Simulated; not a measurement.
# Neighbours in HfN, shell by shell

HfN (space group F4̄3m, No. 216); a = 4.867 Å. Cell and atoms were relaxed with PBEsol.

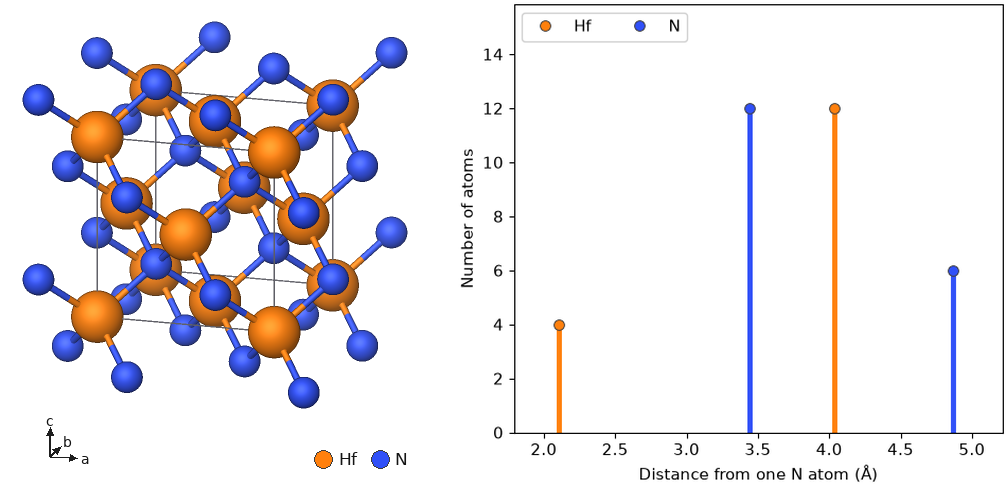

Counting outward from one N, the atoms come in shells: 4 Hf at 2.11 Å, 12 N at 3.44 Å, 12 Hf at 4.04 Å and 6 N at 4.87 Å. A pair distribution function has its peaks at these distances, each broadened by the atoms' motion. The nearest other N atoms lie 3.44 Å away, 1.63 times as far as the first shell.

| distance (Å) | element | atoms |
| --- | --- | --- |
| 2.107 | Hf | 4 |
| 3.441 | N | 12 |
| 4.035 | Hf | 12 |
| 4.867 | N | 6 |

HfN normally takes another structure (Fm3̄m).

The run (cell relaxation, PBEsol, HfN, 2 atoms, k-mesh 16×16×16, cutoff 420 eV) took 7 s on 4 threads of Arm Neoverse V2, shared host.
